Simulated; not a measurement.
## Run report: C, field-gradient calculation

C (P6₃/mmc, 4 atoms in the cell), computed with DFT, PBE, PAW with the program's default frozen-core files, scalar-relativistic, no spin polarisation.

The structure derives from an entry of the Crystallography Open Database. It belongs to a series of runs on one base structure; here: zz strain of +3 %, PAW files. Figures and captions count atoms from 1; the log counts them from 0 in places.

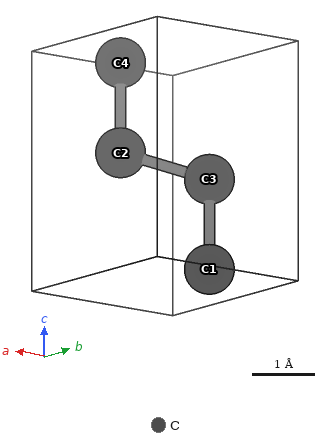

The structure as given in the input (ball-and-stick view of the cell of the calculation, seen at an oblique angle; atoms are numbered from 1 in the order of the input).

### Key numbers

| quantity | value |
| --- | --- |
| outcome | converged |
| space group (tolerance 0.01 Å) | P6₃/mmc (194) |
| electrons treated | 16 |
| free energy | −1003.1107 eV |
| Fermi energy | 14.782 eV |
| gap on the k-point mesh | 3.55 eV |
| pressure | −9.52 GPa |
| field gradient V_zz (10²¹ V/m²) | C 0.45, C 0.45, C 0.45, C 0.45 |
| largest force (length of the vector) | 0.024 eV/Å |
| hardware | 1 thread of Intel Xeon (Sapphire Rapids), 64 GiB of memory available, shared host |
| wall time | 2.7 s |
| peak memory | 0.37 GiB |

### The input
```yaml
crystal:
  lattice:
    - [2.5220988435, 0.0, 0.0]
    - [-1.2610494217, 2.1842016693, 0.0]
    - [0.0, 0.0, 4.242158]
  atoms:
    - { symbol: C, position: [0.3333333333, 0.6666666667, 0.0625] }
    - { symbol: C, position: [0.6666666667, 0.3333333333, 0.5625] }
    - { symbol: C, position: [0.3333333333, 0.6666666667, 0.4375] }
    - { symbol: C, position: [0.6666666667, 0.3333333333, 0.9375] }
kpoints:
  mp_grid: { grid: [16, 16, 9] }
scf:
  occupations: { method: fermi_dirac, width: 0.05 }
hamiltonian:
  xc: pbe
  pseudopotentials: { kind: paw }
output:
  forces: true
  stress: true
  eigenvalues: true
  efg: { contact_densities: true }
  write_density: true
  write_potential: true
  elf: true
  volumetric_format: npy
```

Run as:
```bash
dft run input.yaml --threads 1 --pin off --max-ram 4096MiB --backend cpu --events-out ev --progress --plain --runs-dir out
```

### Output
```
Engine: dft, x86_64-unknown-linux-gnu
Pseudopotentials: kind: paw
Pseudopotential: C, paw, valence charge 4, recommended cutoff 420 eV (normal), C.paw
Functional definition: PBE
  parameter kappa = 0.804
  parameter beta = 0.06672455060314922
  exchange = pbe_x(kappa = kappa, mu = beta*pi^2/3)
  correlation = pbe_c(beta = beta)
Crystal: 4 atoms, lattice volume = 23.369 Å³
Basis set: ecut = 420 eV, 465 PW (Γ), exchange–correlation on 36×36×60 points (8 copies of the dense FFT grid, shifted against one another)
Bands: 12, of which v1, the nominal top of the filled ones, is band 8 counted from 1 (7 counted from 0)
Symmetry: 24 space group operations
Space group: P63/mmc (ITA 194), of the structure as read, at distance tolerance 2.9e-5 Å
k-points: 150 of 2304
Non-local potential: C, projectors of the file, l = 0: 2, l = 1: 2, l = 2: 1
PAW form: soft (Blöchl's): semilocal exchange-correlation on the pseudo side does not see the compensation charge
PAW one-centre angular grid: C, 110 points (default); XC on 64 Gauss nodes
Initial density: superposition of atomic densities (neutral atoms: chi_scale 0, normalization atom), corrected by the library's trained network
Initial wavefunctions: pseudopotential atomic-orbital guess
Functional: x = pbe(κ = 0.804, μ = 0.2195149727645171), c = pbe(β = 0.06672455060314922)
SCF iter   1: F=—  HF=-1003.110871 eV  |F-HF|=—  |Δ(HF+E_count)|=         —  Δρ=3.31e-3  dr2=1.15e-3  ethr=1.77e-3  ⟨swp⟩=5.8  Hψ=10528  notcnv=0
preconditioner: auto → none  [insulator: Δε(μ)=3.554 eV  Ē_g=16.602 eV  σ=0.050 eV  W_gap=1.00  n_scr=2 (ndim 8)  ℏωp=30.7 eV  f_vac=0.000  D(μ)=0.00/eV (n_scr^D=0)  ε∞_Penn≈4.4]
SCF iter   2: F=—  HF=-1003.110644 eV  |F-HF|=—  |Δ(HF+E_count)|=   2.27e-4  Δρ=1.50e-3  dr2=1.85e-4  ethr=7.19e-6  ⟨swp⟩=2.0  Hψ=3660  notcnv=0
SCF iter   3: F=—  HF=-1003.110728 eV  |F-HF|=—  |Δ(HF+E_count)|=   8.37e-5  Δρ=2.01e-4  dr2=2.36e-6  ethr=1.16e-6  ⟨swp⟩=2.4  Hψ=2954  notcnv=0
SCF iter   4: F=—  HF=-1003.110736 eV  |F-HF|=—  |Δ(HF+E_count)|=   7.78e-6  Δρ=1.76e-5  dr2=6.37e-8  ethr=1.47e-8  ⟨swp⟩=2.3  Hψ=2907  notcnv=0
iter 5 did not close the SCF: its close was put off for the readings that it lacked (scf_convergence_deferred on its scf_iter line)
SCF iter   5: F=-1003.110736 eV  HF=-1003.110736 eV  |F-HF|=7.15e-10  |Δ(HF+E_count)|=   1.08e-8  Δρ=3.97e-6  dr2=2.69e-9  ethr=3.98e-10  ⟨swp⟩=2.5  Hψ=3059  notcnv=0
SCF iter   6: F=-1003.110736 eV  HF=-1003.110736 eV  |F-HF|=4.09e-12  |Δ(HF+E_count)|=   1.12e-9  Δρ=4.57e-7  dr2=2.70e-11  ethr=1.68e-11  ⟨swp⟩=4.8  Hψ=9115  notcnv=0
SCF 1 converged in 6 iterations: F = -1003.110736 eV  dr2 = 2.70e-11
  greatest PAW one-centre occupation: 0.640 electrons in one spin orbital (limit 2), on the C atom at site 3 (counted from 0), in its partial waves of l = 0
SCF converged after 6 iterations
Free energy (F): -1003.110736 eV
Harris-Foulkes:  -1003.110736 eV  (|F-HF|=4.09e-12)
Internal energy: -1003.110736 eV  (E = F + TS)
E sigma→0 (E₀):  -1003.110736 eV
Fermi energy:    14.781658 eV
--- Per-component energies (eV) ---
  E_band       = 63.826033
  E_kinetic    = 365.118525
  E_local      = -250.983269  (includes V_loc(G=0)·N_el)
  E_nonlocal   = 106.027286
  E_hartree    = 55.231150
  E_xc         = -193.853060
  E_vxc        = -240.589555  (∫ρ·V_xc dr)
  E_paw        = -396.529716  (= ΣΔE_a)
  E_vpaw       = -26.209334  (= ΣTr[D̂ρ^β])
  E_aug_tail   = 0.000035  (compensation charges beyond the density's cutoff)
  E_ewald      = -688.121687
  E_smearing   = -0.000000  (= −TS)
  E_closure    = 0.000000  (closes the sum)
  Σ components = -1003.110736   (vs F -1003.110736, Δ=0.00e0)
--- Forces (eV/Å), atoms counted from 1 ---
  atom   1  C      0.00000000    -0.00000000     0.02388075
  atom   2  C      0.00000000     0.00000000     0.02388075
  atom   3  C      0.00000000    -0.00000000    -0.02388075
  atom   4  C     -0.00000000     0.00000000    -0.02388075
  max |Σ_I F_I| component: 3.70e-17 eV/Å
--- Stress (GPa, compression-positive) ---
       -5.346682      -0.000000      -0.000000
       -0.000000      -5.346682      -0.000000
       -0.000000      -0.000000     -17.852478
  P = ⅓ Tr σ = -9.5153 GPa (-95.153 kbar)
--- PAW observables at the nuclei: V_zz in 10²¹ V/m², potentials from the cell's mean, atoms counted from 1 ---
  atom   1  C  V_zz =    +0.450716   η = 0.0000   by run symmetry: allowed
            electrostatic potential = -418.551476 V   contact ρ = 866.384756 e/Å³
  atom   2  C  V_zz =    +0.450716   η = 0.0000   by run symmetry: allowed
            electrostatic potential = -418.551476 V   contact ρ = 866.384756 e/Å³
  atom   3  C  V_zz =    +0.450716   η = 0.0000   by run symmetry: allowed
            electrostatic potential = -418.551476 V   contact ρ = 866.384756 e/Å³
  atom   4  C  V_zz =    +0.450716   η = 0.0000   by run symmetry: allowed
            electrostatic potential = -418.551476 V   contact ρ = 866.384756 e/Å³
--- Band table (eV; the first three rows and the last of 150) ---
  k-point 0: bands = ["-8.3214", "-3.0612", "-0.2613", "10.1573", "10.1573", "12.6315", "13.0290", "13.0290", "18.0181", "18.1228", "18.1228", "21.0757"]
  k-point 1: bands = ["-8.2409", "-3.5861", "0.4025", "10.2195", "10.2195", "12.0290", "12.8947", "12.8947", "18.2757", "18.2757", "18.4055", "21.0636"]
  k-point 2: bands = ["-8.0000", "-4.5439", "1.7732", "10.4028", "10.4028", "10.6089", "12.5368", "12.5368", "18.6840", "18.6840", "19.1821", "21.0224"]
  k-point 149: bands = ["-0.7579", "-0.3286", "0.8135", "1.2319", "3.6363", "4.2530", "8.6602", "8.8491", "20.0689", "20.1852", "21.1710", "22.9851"]
```

### File rho_z.tsv
```
# z_ang	rho[e/angstrom^3]
# format = dft-planar-average/11
# lattice	2.522098843	-0.000000000	0.000000000
# lattice	-1.261049422	2.184201669	0.000000000
# lattice	0.000000000	0.000000000	4.242158000
# sites	4
# site	6	0.000000000	1.456134446	0.265134875
# site	6	1.261049422	0.728067223	2.386213875
# site	6	0.000000000	1.456134446	1.855944125
# site	6	1.261049422	0.728067223	3.977023125
0.000000	1.089488e0
0.141405	1.038264e0
0.282811	9.084685e-1
0.424216	7.526174e-1
0.565621	6.108965e-1
0.707026	4.962189e-1
0.848432	4.137026e-1
0.989837	3.700771e-1
1.131242	3.700771e-1
1.272647	4.137026e-1
1.414053	4.962189e-1
1.555458	6.108965e-1
1.696863	7.526174e-1
1.838268	9.084685e-1
1.979674	1.038264e0
2.121079	1.089488e0
2.262484	1.038264e0
2.403890	9.084685e-1
2.545295	7.526174e-1
2.686700	6.108965e-1
2.828105	4.962189e-1
2.969511	4.137026e-1
3.110916	3.700771e-1
3.252321	3.700771e-1
3.393726	4.137026e-1
3.535132	4.962189e-1
3.676537	6.108965e-1
3.817942	7.526174e-1
3.959347	9.084685e-1
4.100753	1.038264e0
```

### File v_z.tsv
```
# z_ang	v_es[eV]	v_tot[eV]
# format = dft-planar-average/11
# xc	pbe
# density_cutoff_ev	1680
# datasets	C=:simpson_from_first_knot:soft
# lattice	2.522098843	-0.000000000	0.000000000
# lattice	-1.261049422	2.184201669	0.000000000
# lattice	0.000000000	0.000000000	4.242158000
# sites	4
# site	6	0.000000000	1.456134446	0.265134875
# site	6	1.261049422	0.728067223	2.386213875
# site	6	0.000000000	1.456134446	1.855944125
# site	6	1.261049422	0.728067223	3.977023125
0.000000	-7.351269e0	-2.310921e1
0.141405	-6.591438e0	-2.215435e1
0.282811	-4.328425e0	-1.926199e1
0.424216	-1.052847e0	-1.500567e1
0.565621	2.782413e0	-1.001923e1
0.707026	6.769070e0	-4.964375e0
0.848432	1.000899e1	-8.076494e-1
0.989837	1.160193e1	1.159695e0
1.131242	1.160193e1	1.159695e0
1.272647	1.000899e1	-8.076494e-1
1.414053	6.769070e0	-4.964375e0
1.555458	2.782413e0	-1.001923e1
1.696863	-1.052847e0	-1.500567e1
1.838268	-4.328425e0	-1.926199e1
1.979674	-6.591438e0	-2.215435e1
2.121079	-7.351269e0	-2.310921e1
2.262484	-6.591438e0	-2.215435e1
2.403890	-4.328425e0	-1.926199e1
2.545295	-1.052847e0	-1.500567e1
2.686700	2.782413e0	-1.001923e1
2.828105	6.769070e0	-4.964375e0
2.969511	1.000899e1	-8.076494e-1
3.110916	1.160193e1	1.159695e0
3.252321	1.160193e1	1.159695e0
3.393726	1.000899e1	-8.076494e-1
3.535132	6.769070e0	-4.964375e0
3.676537	2.782413e0	-1.001923e1
3.817942	-1.052847e0	-1.500567e1
3.959347	-4.328425e0	-1.926199e1
4.100753	-6.591438e0	-2.215435e1
```

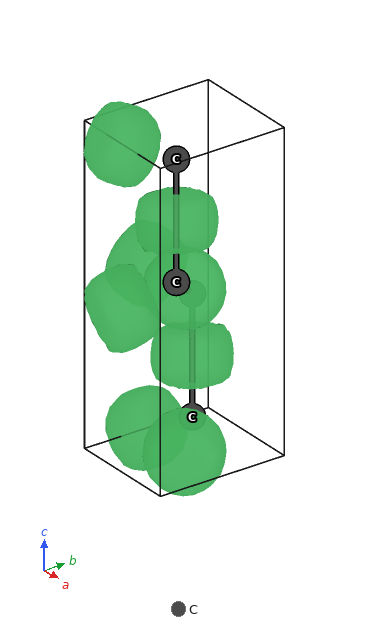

Isosurface of the ELF at 0.7 (green), seen slightly off an axis. Core shells and regions of very low density are left out. Sticks mark near contacts. The outline is the cell set on symmetry axes. The ELF exceeds this value in eight regions between bonded C–C atoms (shared pairs), counted in one cell of 4 atoms. Profiles from the grid: C–C (1.55 Å): the ELF peaks at about 0.95 between the atoms (a shared electron pair). C–C (1.59 Å): the ELF peaks at about 0.95 between the atoms, which marks a covalent bond. In a PAW calculation such maps are meaningful between the atoms, not at the nuclei.

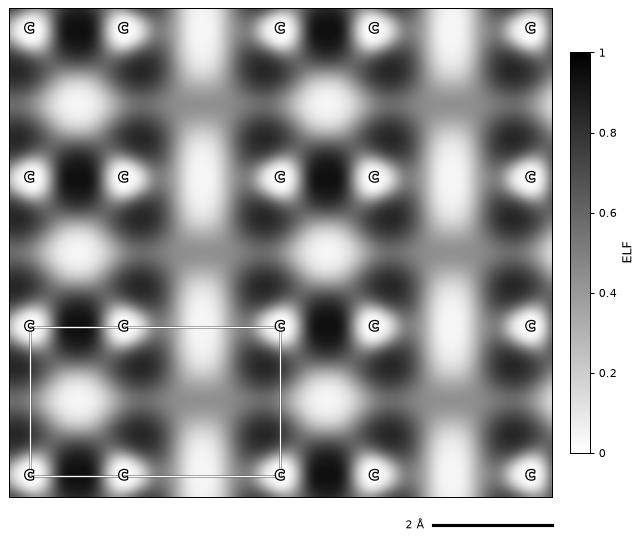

ELF on the (11̄0) plane of the conventional cell. Atoms in the plane: C. C–C (1.59 Å): the ELF peaks at about 0.95 between the atoms (a shared electron pair).
